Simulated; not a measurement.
# Zinc, hcp under BLYP: from relaxation to bulk modulus

The plan for zinc in the hcp structure: relax it, solve it on a dense k-mesh, switch on spin-orbit coupling, then scale the cell to 7 volumes from 88 to 112 % of the relaxed one and try a fit of the equation of state. The k-meshes are 13×13×7 for the relaxation; 23×23×8 for the dense run; 14×14×5 for spin-orbit coupling; 23×23×8 for the volumes. It starts from a deposited cell (COD).

Computed with an electronic-structure code (DFT BLYP, plane waves (420 eV) with PAW, scalar-relativistic; PAW files made under PBE, frozen cores solved again for the functional, unless a step says otherwise).

### 1 Starting point

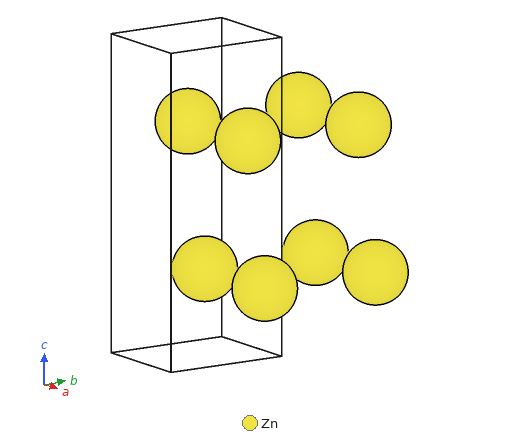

Start, viewed slightly off an axis; zinc yellow. 2×2×1 cells are drawn. Any atoms on the faces are drawn again on the opposite ones.

As a file:

```cif
data_structure
_symmetry_space_group_name_H-M 'P 1'
_symmetry_Int_Tables_number 1
_cell_length_a 2.6648
_cell_length_b 2.6648
_cell_length_c 4.9467
_cell_angle_alpha 90.000
_cell_angle_beta 90.000
_cell_angle_gamma 120.000
_cell_volume 30.42
loop_
_atom_site_label
_atom_site_type_symbol
_atom_site_fract_x
_atom_site_fract_y
_atom_site_fract_z
_atom_site_occupancy
Zn1 Zn 0.33333 0.66667 0.25000 1
Zn2 Zn 0.66667 0.33333 0.75000 1
```

### 2 Geometry optimisation

Contents of input.yaml:

```yaml
crystal:
  lattice:
    - [2.6647980532, 0.0, 0.0]
    - [-1.3323990266, 2.30778281, 0.0]
    - [0.0, 0.0, 4.9467]
  atoms:
    - { symbol: Zn, position: [0.3333333333, 0.6666666667, 0.25] }
    - { symbol: Zn, position: [0.6666666667, 0.3333333333, 0.75] }
hamiltonian:
  xc: blyp
  pseudopotentials:
    kind: paw
    paw:
      Zn: "pseudopotentials/Zn.paw"
basis:
  ecutwfc: 420
  fft_grid_basis: typed
kpoints:
  mp_grid: { grid: [13, 13, 7], shift: [0, 0, 0] }
magnetization:
  spin_polarized: false
scf:
  occupations: { method: fermi_dirac, width: 0.1 }
relax:
  max_steps: 60
  f_tol: 0.01
  cell: {}
```

Output:

```text
Warning: RAYON_NUM_THREADS=4 ignored (pool sized by the plan → 4); use --threads N
Engine: dft, x86_64-unknown-linux-gnu
Pseudopotentials: kind: paw
Pseudopotential: Zn, paw, valence charge 12, recommended cutoff 420 eV (normal), <dir>
Functional definition: BLYP
  parameter beta = 0.0042
  parameter a = 0.04918
  parameter b = 0.132
  parameter c = 0.2533
  parameter d = 0.349
  exchange = b88_x(beta = beta)
  correlation = lyp_c(a = a, b = b, c = c, d = d)
Crystal: 2 atoms, lattice volume = 30.421 Å³
Basis set: ecut = 420 eV, 611 PW (Γ), exchange–correlation on 36×36×72 points (8 copies of the dense FFT grid, shifted against one another)
Bands: 16, of which v1, the nominal top of the filled ones, is band 12 counted from 1 (11 counted from 0)
Symmetry: 24 space group operations
Space group: P63/mmc (ITA 194), of the structure as read, at distance tolerance 3.1e-5 Å
k-points: 84 of 1183
Non-local potential: Zn, projectors of the file, l = 0: 2, l = 1: 2, l = 2: 3, l = 3: 1
PAW form: soft (Blöchl's): semilocal exchange-correlation on the pseudo side does not see the compensation charge
PAW frozen core: Zn, regenerated for the run's functional, and the local potential with it (the file was generated under x = pbe(κ = 0.804, μ = 0.2195149727645171), c = pbe(β = 0.06672455060314922))
PAW one-centre angular grid: Zn, 590 points (default); XC on 64 Gauss nodes
Initial density: superposition of atomic densities (neutral atoms: chi_scale 0, normalization atom), corrected by the library's trained network
Initial wavefunctions: pseudopotential atomic-orbital guess
Functional: x = b88, c = lyp
SCF iter   1: F=—  HF=-6656.815985 eV  |F-HF|=—  |Δ(HF+E_count)|=         —  Δρ=5.71e-3  dr2=9.46e-3  ethr=1.77e-3  ⟨swp⟩=4.9  Hψ=6605  notcnv=0
preconditioner: auto → none  [metal: Δε(μ)=0.015 eV  Ē_g=13.250 eV  σ=0.100 eV  W_gap=0.04  n_scr=4 (ndim 8)  ℏωp=33.0 eV  f_vac=0.000  D(μ)=0.35/eV (n_scr^D=2)  sad-step TF]
SCF iter   2: F=—  HF=-6656.816304 eV  |F-HF|=—  |Δ(HF+E_count)|=   3.19e-4  Δρ=3.91e-3  dr2=4.10e-3  ethr=3.94e-5  ⟨swp⟩=1.0  Hψ=2018  notcnv=0
SCF iter   3: F=—  HF=-6656.816812 eV  |F-HF|=—  |Δ(HF+E_count)|=   5.09e-4  Δρ=1.96e-3  dr2=8.04e-4  ethr=1.71e-5  ⟨swp⟩=2.1  Hψ=2201  notcnv=0
SCF iter   4: F=—  HF=-6656.816294 eV  |F-HF|=—  |Δ(HF+E_count)|=   5.19e-4  Δρ=5.41e-4  dr2=3.30e-5  ethr=3.35e-6  ⟨swp⟩=2.0  Hψ=2316  notcnv=0
SCF iter   5: F=—  HF=-6656.816359 eV  |F-HF|=—  |Δ(HF+E_count)|=   6.52e-5  Δρ=1.24e-4  dr2=1.71e-6  ethr=1.38e-7  ⟨swp⟩=2.0  Hψ=2355  notcnv=0
SCF iter   6: F=-6656.816358 eV  HF=-6656.816358 eV  |F-HF|=4.69e-9  |Δ(HF+E_count)|=   1.43e-6  Δρ=5.77e-6  dr2=4.70e-9  ethr=4.17e-10  ⟨swp⟩=4.0  Hψ=6710  notcnv=0
SCF 1 converged in 6 iterations: F = -6656.816358 eV  dr2 = 4.70e-9
relax step   1: F+E_penalty+E_count = -6656.81635755 eV  Δ(F+E_penalty+E_count) = +0.000e0 eV  max|allowed force component| = 1.850e-16 eV/Å  Δτ_max = 0.0000 Å  P = +5.403 GPa  Ω = 30.421 Å³  (6 SCF iters, dr2 threshold 1.00e-7 eV, accepted)
Crystal: 2 atoms, lattice volume = 32.502 Å³
Basis set: ecut = 420 eV, 647 PW (Γ), exchange–correlation on 36×36×72 points (8 copies of the dense FFT grid, shifted against one another)
Initial density: handed on by an earlier stage of this run
Initial wavefunctions: those handed on with the density
iter 1 solved again at ethr=2.51e-5 eV; its pass at ethr=3.10e-3 eV (dr2=6.02e-3 eV) is discarded
SCF iter   1: F=—  HF=-6656.869611 eV  |F-HF|=—  |Δ(HF+E_count)|=         —  Δρ=5.02e-3  dr2=6.47e-3  ethr=2.51e-5  ⟨swp⟩=1.7  Hψ=9828  notcnv=0
preconditioner: auto → none  [metal: Δε(μ)=0.067 eV  Ē_g=12.875 eV  σ=0.100 eV  W_gap=0.16  n_scr=4 (ndim 8)  ℏωp=31.9 eV  f_vac=0.000  D(μ)=0.42/eV (n_scr^D=2)]
SCF iter   2: F=—  HF=-6656.868077 eV  |F-HF|=—  |Δ(HF+E_count)|=   1.53e-3  Δρ=2.34e-3  dr2=6.97e-4  ethr=2.51e-5  ⟨swp⟩=2.0  Hψ=2288  notcnv=0
SCF iter   3: F=—  HF=-6656.867449 eV  |F-HF|=—  |Δ(HF+E_count)|=   6.28e-4  Δρ=6.67e-4  dr2=1.60e-4  ethr=2.90e-6  ⟨swp⟩=2.0  Hψ=2337  notcnv=0
SCF iter   4: F=—  HF=-6656.867397 eV  |F-HF|=—  |Δ(HF+E_count)|=   5.21e-5  Δρ=1.45e-4  dr2=3.81e-6  ethr=6.67e-7  ⟨swp⟩=2.7  Hψ=2471  notcnv=0
SCF iter   5: F=-6656.867401 eV  HF=-6656.867401 eV  |F-HF|=5.47e-9  |Δ(HF+E_count)|=   3.45e-6  Δρ=1.50e-5  dr2=5.91e-8  ethr=8.33e-10  ⟨swp⟩=3.7  Hψ=6315  notcnv=0
SCF 2 converged in 5 iterations: F = -6656.867401 eV  dr2 = 5.91e-8
relax step   2: F+E_penalty+E_count = -6656.86740071 eV  Δ(F+E_penalty+E_count) = -5.104e-2 eV  max|allowed force component| = 2.220e-16 eV/Å  Δτ_max = 0.0000 Å  P = +1.452 GPa  Ω = 32.502 Å³  energy of the carried Pulay correction = -9.826e-4 eV  (5 SCF iters, dr2 threshold 2.00e-7 eV, accepted)
Crystal: 2 atoms, lattice volume = 33.566 Å³
Basis set: ecut = 420 eV, 659 PW (Γ), exchange–correlation on 36×36×72 points (8 copies of the dense FFT grid, shifted against one another)
iter 1 solved again at ethr=4.87e-6 eV; its pass at ethr=3.10e-3 eV (dr2=1.17e-3 eV) is discarded
SCF iter   1: F=—  HF=-6656.878454 eV  |F-HF|=—  |Δ(HF+E_count)|=         —  Δρ=1.98e-3  dr2=1.32e-3  ethr=4.87e-6  ⟨swp⟩=2.2  Hψ=10242  notcnv=0
preconditioner: auto → none  [metal: Δε(μ)=0.115 eV  Ē_g=12.648 eV  σ=0.100 eV  W_gap=0.28  n_scr=4 (ndim 8)  ℏωp=31.4 eV  f_vac=0.000  D(μ)=0.49/eV (n_scr^D=2)]
SCF iter   2: F=—  HF=-6656.878160 eV  |F-HF|=—  |Δ(HF+E_count)|=   2.93e-4  Δρ=1.02e-3  dr2=1.61e-4  ethr=4.87e-6  ⟨swp⟩=2.0  Hψ=2279  notcnv=0
SCF iter   3: F=—  HF=-6656.878065 eV  |F-HF|=—  |Δ(HF+E_count)|=   9.54e-5  Δρ=3.54e-4  dr2=5.05e-5  ethr=6.73e-7  ⟨swp⟩=2.0  Hψ=2347  notcnv=0
SCF iter   4: F=—  HF=-6656.878048 eV  |F-HF|=—  |Δ(HF+E_count)|=   1.69e-5  Δρ=1.05e-4  dr2=4.15e-6  ethr=2.11e-7  ⟨swp⟩=2.1  Hψ=2354  notcnv=0
SCF iter   5: F=-6656.878049 eV  HF=-6656.878049 eV  |F-HF|=1.50e-8  |Δ(HF+E_count)|=   5.98e-7  Δρ=1.85e-5  dr2=1.16e-7  ethr=8.33e-10  ⟨swp⟩=3.4  Hψ=6123  notcnv=0
SCF 3 converged in 5 iterations: F = -6656.878049 eV  dr2 = 1.16e-7
relax step   3: F+E_penalty+E_count = -6656.87804858 eV  Δ(F+E_penalty+E_count) = -1.065e-2 eV  max|allowed force component| = 2.822e-16 eV/Å  Δτ_max = 0.0000 Å  P = +0.204 GPa  Ω = 33.566 Å³  energy of the carried Pulay correction = -1.497e-3 eV  (5 SCF iters, dr2 threshold 2.00e-7 eV, accepted)
[... from here on, the SCF cycles and remarks between the steps are left out ...]
relax step   4: F+E_penalty+E_count = -6656.88397555 eV  Δ(F+E_penalty+E_count) = -5.927e-3 eV  max|allowed force component| = 5.551e-17 eV/Å  Δτ_max = 0.0000 Å  P = +0.261 GPa  Ω = 33.944 Å³  energy of the carried Pulay correction = -1.749e-3 eV  (5 SCF iters, dr2 threshold 2.00e-7 eV, accepted)
relax step   5: F+E_penalty+E_count = -6656.89110774 eV  Δ(F+E_penalty+E_count) = -7.132e-3 eV  max|allowed force component| = 2.128e-16 eV/Å  Δτ_max = 0.0000 Å  P = +0.085 GPa  Ω = 34.698 Å³  energy of the carried Pulay correction = -2.230e-3 eV  (5 SCF iters, dr2 threshold 2.00e-7 eV, accepted)
relax step   6: F+E_penalty+E_count = -6656.89109307 eV  Δ(F+E_penalty+E_count) = +1.468e-5 eV  max|allowed force component| = 8.789e-17 eV/Å  Δτ_max = 0.0000 Å  P = -0.125 GPa  Ω = 35.009 Å³  energy of the carried Pulay correction = -2.419e-3 eV  (4 SCF iters, dr2 threshold 2.00e-7 eV, accepted)
relax step   7: F+E_penalty+E_count = -6656.89139612 eV  Δ(F+E_penalty+E_count) = -3.031e-4 eV  max|allowed force component| = 7.401e-17 eV/Å  Δτ_max = 0.0000 Å  P = -0.011 GPa  Ω = 34.877 Å³  energy of the carried Pulay correction = -2.343e-3 eV  (4 SCF iters, dr2 threshold 2.00e-7 eV, accepted)
relax step   8: F+E_penalty+E_count = -6656.90339872 eV  Δ(F+E_penalty+E_count) = -1.200e-2 eV  max|allowed force component| = 7.401e-17 eV/Å  Δτ_max = 0.0000 Å  P = +0.517 GPa  Ω = 34.877 Å³  stress off target by 1.42e0 GPa  SCF on the basis re-selected at this cell (its energy is not comparable with the rows above)  (7 SCF iters)
relax step   9: F+E_penalty+E_count = -6656.90876186 eV  Δ(F+E_penalty+E_count) = -5.363e-3 eV  max|allowed force component| = 1.480e-16 eV/Å  Δτ_max = 0.0000 Å  P = +0.368 GPa  Ω = 35.401 Å³  energy of the carried Pulay correction = -1.641e-4 eV  (5 SCF iters, dr2 threshold 2.00e-7 eV, accepted)
relax step  10: F+E_penalty+E_count = -6656.91287271 eV  Δ(F+E_penalty+E_count) = -4.111e-3 eV  max|allowed force component| = 1.064e-16 eV/Å  Δτ_max = 0.0000 Å  P = +0.069 GPa  Ω = 36.492 Å³  energy of the carried Pulay correction = -5.592e-4 eV  (5 SCF iters, dr2 threshold 2.00e-7 eV, accepted)
relax step  11: F+E_penalty+E_count = -6656.91326202 eV  Δ(F+E_penalty+E_count) = -3.893e-4 eV  max|allowed force component| = 1.087e-16 eV/Å  Δτ_max = 0.0000 Å  P = +0.328 GPa  Ω = 36.797 Å³  energy of the carried Pulay correction = -6.874e-4 eV  (4 SCF iters, dr2 threshold 1.47e-7 eV, accepted)
relax step  12: F+E_penalty+E_count = -6656.91311615 eV  Δ(F+E_penalty+E_count) = +1.459e-4 eV  max|allowed force component| = 6.939e-17 eV/Å  Δτ_max = 0.0000 Å  P = -0.145 GPa  Ω = 37.625 Å³  energy of the carried Pulay correction = -1.058e-3 eV  (5 SCF iters, dr2 threshold 2.00e-7 eV, accepted)
relax step  13: F+E_penalty+E_count = -6656.91338161 eV  Δ(F+E_penalty+E_count) = -2.655e-4 eV  max|allowed force component| = 7.170e-17 eV/Å  Δτ_max = 0.0000 Å  P = -0.017 GPa  Ω = 37.353 Å³  energy of the carried Pulay correction = -9.305e-4 eV  (5 SCF iters, dr2 threshold 5.30e-8 eV, accepted)
relax step  14: F+E_penalty+E_count = -6656.91340528 eV  Δ(F+E_penalty+E_count) = -2.367e-5 eV  max|allowed force component| = 1.457e-16 eV/Å  Δτ_max = 0.0000 Å  P = -0.002 GPa  Ω = 37.308 Å³  energy of the carried Pulay correction = -9.101e-4 eV  (5 SCF iters, accepted)
relax step  15: F+E_penalty+E_count = -6656.91509726 eV  Δ(F+E_penalty+E_count) = -1.692e-3 eV  max|allowed force component| = 1.434e-16 eV/Å  Δτ_max = 0.0000 Å  P = +0.038 GPa  Ω = 37.308 Å³  stress off target by 1.69e-1 GPa  SCF on the basis re-selected at this cell (its energy is not comparable with the rows above)  (7 SCF iters)
relax step  16: F+E_penalty+E_count = -6656.91536082 eV  Δ(F+E_penalty+E_count) = -2.636e-4 eV  max|allowed force component| = 1.064e-16 eV/Å  Δτ_max = 0.0000 Å  P = +0.108 GPa  Ω = 37.704 Å³  energy of the carried Pulay correction = -1.214e-4 eV  (5 SCF iters, dr2 threshold 7.11e-8 eV, accepted)
relax step  17: F+E_penalty+E_count = -6656.91532194 eV  Δ(F+E_penalty+E_count) = +3.888e-5 eV  max|allowed force component| = 4.857e-17 eV/Å  Δτ_max = 0.0000 Å  P = -0.025 GPa  Ω = 37.967 Å³  energy of the carried Pulay correction = -2.007e-4 eV  (4 SCF iters, dr2 threshold 4.19e-8 eV, accepted)
relax step  18: F+E_penalty+E_count = -6656.91535208 eV  Δ(F+E_penalty+E_count) = -3.014e-5 eV  max|allowed force component| = 2.313e-18 eV/Å  Δτ_max = 0.0000 Å  P = -0.004 GPa  Ω = 37.891 Å³  energy of the carried Pulay correction = -1.766e-4 eV  (6 SCF iters, accepted)
iter 1 solved again at ethr=5.52e-8 eV; its pass at ethr=3.10e-3 eV (dr2=1.33e-5 eV) is discarded
SCF iter   1: F=—  HF=-6656.914293 eV  |F-HF|=—  |Δ(HF+E_count)|=         —  Δρ=3.44e-4  dr2=9.71e-7  ethr=5.52e-8  ⟨swp⟩=3.2  Hψ=10616  notcnv=0
preconditioner: auto → none  [metal: Δε(μ)=0.062 eV  Ē_g=12.265 eV  σ=0.100 eV  W_gap=0.15  n_scr=4 (ndim 8)  ℏωp=29.6 eV  f_vac=0.000  D(μ)=0.61/eV (n_scr^D=2)]
SCF iter   2: F=—  HF=-6656.915221 eV  |F-HF|=—  |Δ(HF+E_count)|=   9.28e-4  Δρ=1.72e-4  dr2=2.53e-7  ethr=4.05e-9  ⟨swp⟩=2.3  Hψ=2006  notcnv=0
SCF iter   3: F=—  HF=-6656.915534 eV  |F-HF|=—  |Δ(HF+E_count)|=   3.13e-4  Δρ=1.28e-5  dr2=2.32e-8  ethr=1.06e-9  ⟨swp⟩=2.0  Hψ=2327  notcnv=0
SCF iter   4: F=—  HF=-6656.915534 eV  |F-HF|=—  |Δ(HF+E_count)|=   3.92e-7  Δρ=4.34e-6  dr2=1.02e-9  ethr=9.66e-11  ⟨swp⟩=2.1  Hψ=2308  notcnv=0
SCF iter   5: F=—  HF=-6656.915534 eV  |F-HF|=—  |Δ(HF+E_count)|=   1.62e-7  Δρ=8.38e-7  dr2=7.88e-11  ethr=4.26e-12  ⟨swp⟩=2.0  Hψ=2385  notcnv=0
SCF iter   6: F=-6656.915534 eV  HF=-6656.915534 eV  |F-HF|=4.73e-11  |Δ(HF+E_count)|=   4.03e-9  Δρ=1.73e-7  dr2=5.85e-12  ethr=1.00e-12  ⟨swp⟩=5.9  Hψ=6184  notcnv=0
SCF 19 converged in 6 iterations: F = -6656.915534 eV  dr2 = 5.85e-12
relax step  19: F+E_penalty+E_count = -6656.91553448 eV  Δ(F+E_penalty+E_count) = -1.824e-4 eV  max|allowed force component| = 1.619e-17 eV/Å  Δτ_max = 0.0000 Å  P = -0.008 GPa  Ω = 37.891 Å³  stress off target by 1.39e-2 GPa  SCF on the basis re-selected at this cell (its energy is not comparable with the rows above)  (6 SCF iters)
basis re-selected at this cell: Δ(F+E_penalty+E_count) = -1.824e-4 eV, ΔP = -0.004 GPa vs the last step (what re-selecting the basis moved, of the pressure what is left beyond the Pulay correction that the steps carried, after the strain that the cell walked since its last selection, with what the two solves' SCF thresholds leave and, on support functions, any second-order correction that the steps lacked; it is no measure of the basis error at this ecutwfc). This SCF's stress stands 1.39e-2 GPa from its target on what of the cell is left free (relax.cell.stress_tol is 5.00e-2 GPa) and its largest allowed force component is 1.62e-17 eV/Å (relax.f_tol is 1.00e-2 eV/Å): within both
SCF converged after 6 iterations
Free energy (F): -6656.915534 eV
Harris-Foulkes:  -6656.915534 eV  (|F-HF|=4.73e-11)
Internal energy: -6656.895758 eV  (E = F + TS)
E sigma→0 (E₀):  -6656.905646 eV
Entropy (-TS):   -0.019777 eV (-9.888 meV/atom)
Fermi energy:    8.502105 eV
--- Per-component energies (eV) ---
  E_band       = 38.949379
  E_kinetic    = 261.618538
  E_local      = -3489.444789  (includes V_loc(G=0)·N_el)
  E_nonlocal   = 1215.338976
  E_hartree    = 1467.015210
  E_xc         = -272.044648
  E_vxc        = -101.374173  (∫ρ·V_xc dr)
  E_paw        = -3671.177691  (= ΣΔE_a)
  E_vpaw       = -781.218969  (= ΣTr[D̂ρ^β])
  E_aug_tail   = -0.000756  (compensation charges beyond the density's cutoff)
  E_ewald      = -2168.069354
  E_core_change = -0.131244  (= ΣΔE_core)
  E_smearing   = -0.019777  (= −TS)
  E_closure    = -0.000000  (closes the sum)
  Σ components = -6656.915534   (vs F -6656.915534, Δ=0.00e0)
--- Forces (eV/Å), atoms counted from 1 ---
  atom   1  Zn    -0.00000000    -0.00000000     0.00000000
  atom   2  Zn     0.00000000     0.00000000    -0.00000000
  max |Σ_I F_I| component: 4.63e-18 eV/Å
--- Stress (GPa, compression-positive) ---
       -0.013922       0.000000       0.000000
        0.000000      -0.013922       0.000000
        0.000000       0.000000       0.002944
  P = ⅓ Tr σ = -0.0083 GPa (-0.083 kbar)
--- Relaxed structure (16 steps of the walk, 16 accepted, 3 SCFs on fresh bases) ---
  F+E_penalty+E_count = -6656.91553448 eV   max|allowed force component| = 1.619e-17 eV/Å   (the final SCF, on the basis selected at the relaxed cell)
  cell:  # Å, volume = 37.8907 Å³
    - [2.6138468591259496, -1.9262704376472144e-32, 0.0]
    - [-1.3069234295629748, 2.2636577816052372, 0.0]
    - [0.0, 0.0, 6.403855741859812]
  atoms:
    - { symbol: Zn, position: [0.3333333333333333, 0.6666666666666666, 0.25000000000000006] }
    - { symbol: Zn, position: [0.6666666666666666, 0.3333333333333333, 0.7500000000000002] }
```

Run time: 8.3 s. Hardware: 4 threads of an x86-64 CPU, shared host; peak memory 0.49 GiB.

Step by step:

```csv
step,energy change (meV/atom),largest force (eV/Å),pressure (GPa),volume (Å³/atom)
1,0.00,0.0000,5.40,15.211
2,-25.52,0.0000,1.45,16.251
3,-30.85,0.0000,0.20,16.783
4,-33.81,0.0000,0.26,16.972
5,-37.38,0.0000,0.09,17.349
6,-37.37,0.0000,-0.13,17.505
7,-37.52,0.0000,-0.01,17.438
8,-43.52,0.0000,0.52,17.438
9,-46.20,0.0000,0.37,17.700
10,-48.26,0.0000,0.07,18.246
11,-48.45,0.0000,0.33,18.398
12,-48.38,0.0000,-0.15,18.812
13,-48.51,0.0000,-0.02,18.676
14,-48.52,0.0000,0.00,18.654
15,-49.37,0.0000,0.04,18.654
16,-49.50,0.0000,0.11,18.852
17,-49.48,0.0000,-0.02,18.984
18,-49.50,0.0000,0.00,18.945
19,-49.59,0.0000,-0.01,18.945
```

Steps that repeat a cell are solved on a basis chosen anew, so their changes of energy are no gain of the relaxation.

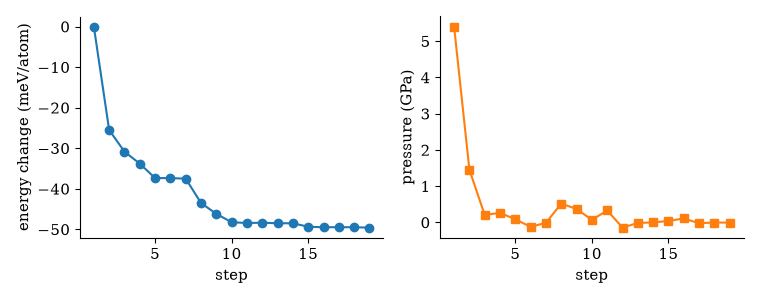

Energy and pressure over the accepted steps.

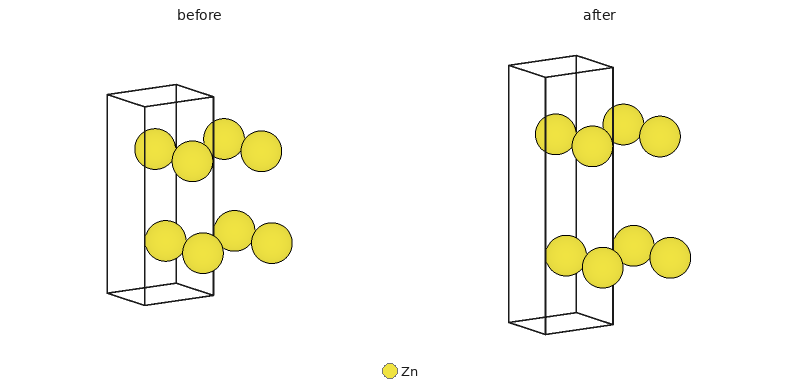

Start and end of the relaxation side by side. The cells drawn are those of the first picture.

The cell of the run, before and after:

|  | before | after | change |
| --- | --- | --- | --- |
| a (Å) | 2.665 | 2.614 | -1.9 % |
| b (Å) | 2.665 | 2.614 | -1.9 % |
| c (Å) | 4.947 | 6.404 | +29.5 % |
| volume (Å³/atom) | 15.211 | 18.945 | +24.6 % |
| shortest distance (Å) | 2.665 | 2.614 | -1.9 % |
| space group (spins left aside) | P6_3/mmc | P6_3/mmc | same |

### 3 Single point on a dense mesh

Contents of input.yaml:

```yaml
crystal:
  lattice:
    - [2.6138468591, 0.0, 0.0]
    - [-1.3069234296, 2.2636577816, 0.0]
    - [0.0, 0.0, 6.4038557419]
  atoms:
    - { symbol: Zn, position: [0.3333333333, 0.6666666667, 0.25] }
    - { symbol: Zn, position: [0.6666666667, 0.3333333333, 0.75] }
hamiltonian:
  xc: blyp
  pseudopotentials:
    kind: paw
    paw:
      Zn: "pseudopotentials/Zn.paw"
basis:
  ecutwfc: 420
  fft_grid_basis: typed
kpoints:
  mp_grid: { grid: [23, 23, 8], shift: [0, 0, 0] }
magnetization:
  spin_polarized: false
scf:
  occupations: { method: fermi_dirac, width: 0.1 }
```

Output, shortened:

```text
Warning: RAYON_NUM_THREADS=4 ignored (pool sized by the plan → 4); use --threads N
[...]
[... 3 set-up lines as earlier in the session ...]
[...]
Crystal: 2 atoms, lattice volume = 37.891 Å³
Basis set: ecut = 420 eV, 771 PW (Γ), exchange–correlation on 36×36×90 points (8 copies of the dense FFT grid, shifted against one another)
Bands: 16, of which v1, the nominal top of the filled ones, is band 12 counted from 1 (11 counted from 0)
[... 1 set-up line as earlier in the session ...]
Space group: P63/mmc (ITA 194), of the structure as read, at distance tolerance 3.4e-5 Å
k-points: 280 of 4232
[...]
SCF iter   1: F=—  HF=-6656.918054 eV  |F-HF|=—  |Δ(HF+E_count)|=         —  Δρ=4.93e-3  dr2=9.66e-3  ethr=1.77e-3  ⟨swp⟩=5.2  Hψ=21729  notcnv=0
[...]
SCF iter   7: F=-6656.918062 eV  HF=-6656.918062 eV  |F-HF|=2.97e-9  |Δ(HF+E_count)|=   1.33e-7  Δρ=4.85e-6  dr2=5.16e-9  ethr=4.17e-10  ⟨swp⟩=3.0  Hψ=12208  notcnv=0
[...]
SCF converged after 7 iterations
Free energy (F): -6656.918062 eV
[...]
E sigma→0 (E₀):  -6656.909497 eV
Entropy (-TS):   -0.017129 eV (-8.564 meV/atom)
Fermi energy:    8.419287 eV
[...]
```

Run time: 1.2 s. Hardware: 4 threads of an x86-64 CPU, shared host; peak memory 0.54 GiB.

[end of part 1 of 2]
